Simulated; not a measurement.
# I on the O site in MgO: how the atoms around it move

I on the O site in MgO, a crystal with space group Fm3̄m: charge state +1, in a supercell of 54 atoms. The atoms were relaxed with r²SCAN.

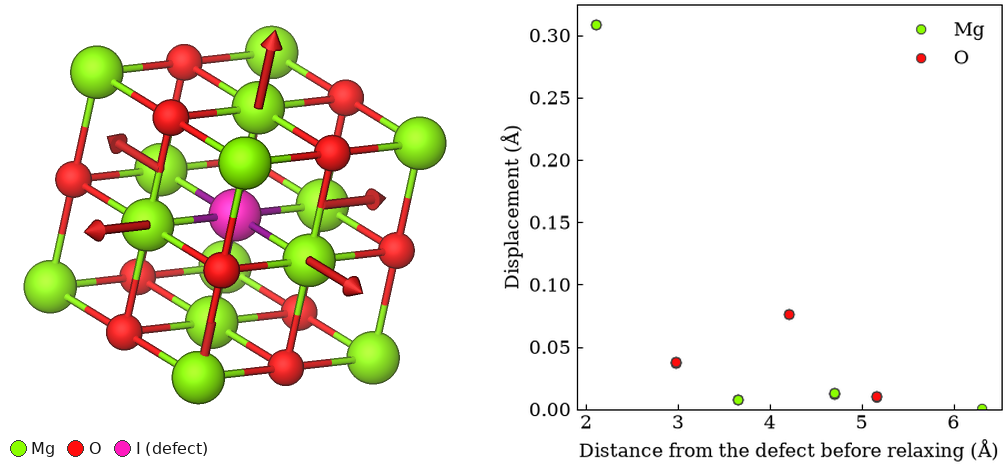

Left: the surroundings of the defect before relaxing, with arrows 5 times as long as the displacements. Right: how far each other atom moves.

The nearest neighbours of the I atom are six Mg. Their distance from it grows from 2.10 to 2.41 Å on average. The largest displacement of another atom is 0.31 Å; beyond 4.5 Å, half the shortest distance between a defect and its periodic image, no atom moves by more than 0.02 Å.

Run time: 72 s on 4 threads of Arm Neoverse V1, shared host (relaxation of atoms, r2SCAN, Mg27IO26, 54 atoms, charge +1, k-mesh 1×1×1, cutoff 500 eV).
